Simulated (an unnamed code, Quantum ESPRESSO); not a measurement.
System: LiHF2, space group R-3m.

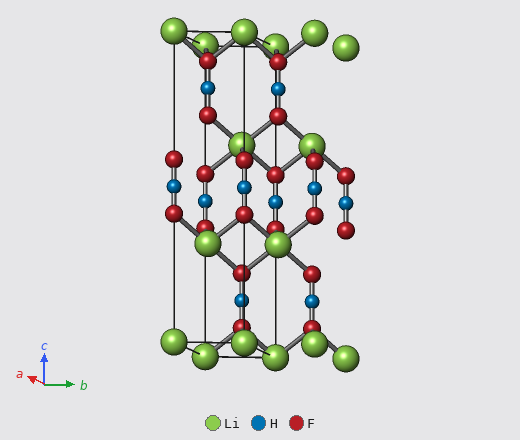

The structure (lithium green, hydrogen blue, fluorine red). Bonds to atoms that aren't drawn are left out. 1×2×1 conventional cells are drawn. Some periodic images of atoms are drawn too.

The structure is trigonal, space group R-3m (No. 166). Conventional cell: a = 2.868 Å, b = 2.868 Å, c = 13.008 Å, α = 90.00°, β = 90.00°, γ = 120.00°. Li has 6 F at 1.95 Å nearest. Nearest to H lie 2 F at 1.14 Å. Nearest to F lie 1 H at 1.14 Å and 3 Li at 1.95 Å. Farther neighbours and most contacts between anions are not listed.

```
Li H F
1.0
     1.43422    0.82805    4.33605
    -1.43422    0.82805    4.33605
     0.00000   -1.65610    4.33605
Li H F
1 1 2
Direct
  0.00000 0.00000 0.00000
  0.50000 0.50000 0.50000
  0.41261 0.41261 0.41261
  0.58739 0.58739 0.58739
```

Computed with Quantum ESPRESSO 7.5: DFT LDA, scalar-relativistic, plane waves, JTH PAW pseudopotentials. Run with cutoff 50 Ry, 9×9×9 k-mesh, fixed occupations, acoustic sum rule “simple”.

Predict the static dielectric tensor (ions relaxed, fixed cell).

With one main axis (trigonal system), two principal values must be equal and the third, along that axis, is free. The principal values of the static dielectric tensor (ions relaxed, fixed cell) are 4.42, 4.42 and 9.34.

Static dielectric tensor (ions relaxed, fixed cell):

```
4.42 0.00 0.00
0.00 4.42 0.00
0.00 0.00 9.34
```

Wall times in the study that this comes from, which may hold more runs than are used here (LDA, LiHF2, 4 atoms, k-mesh 9×9×9, cutoff 50 Ry), on shared hosts:

| program | run | hardware | wall time |
| --- | --- | --- | --- |
| Quantum ESPRESSO's pw.x | SCF | 8 MPI ranks of Arm Neoverse V2 | 5.7 s |
| Quantum ESPRESSO's ph.x | phonons by linear response | 8 MPI ranks of Arm Neoverse V2 | 2.5 min |
| Quantum ESPRESSO's dynmat.x | zone-centre modes, IR and Raman | 1 thread of Arm Neoverse V2 | 0.47 s |

Each time is that of one step. Some steps read the files of earlier runs, which need not all be listed here.

[Host names and launcher messages were left out of these logs when they were recorded.]

[Logs are printed without paths, hosts, clocks, repeated set-up lines and the standing remarks that a program may print on its own settings, such as how far it seeks lower states.]

[Hosts, paths, dates, database ids (printed as entryN), source tags and the programs' standing remarks are cut or masked in the printed files.]
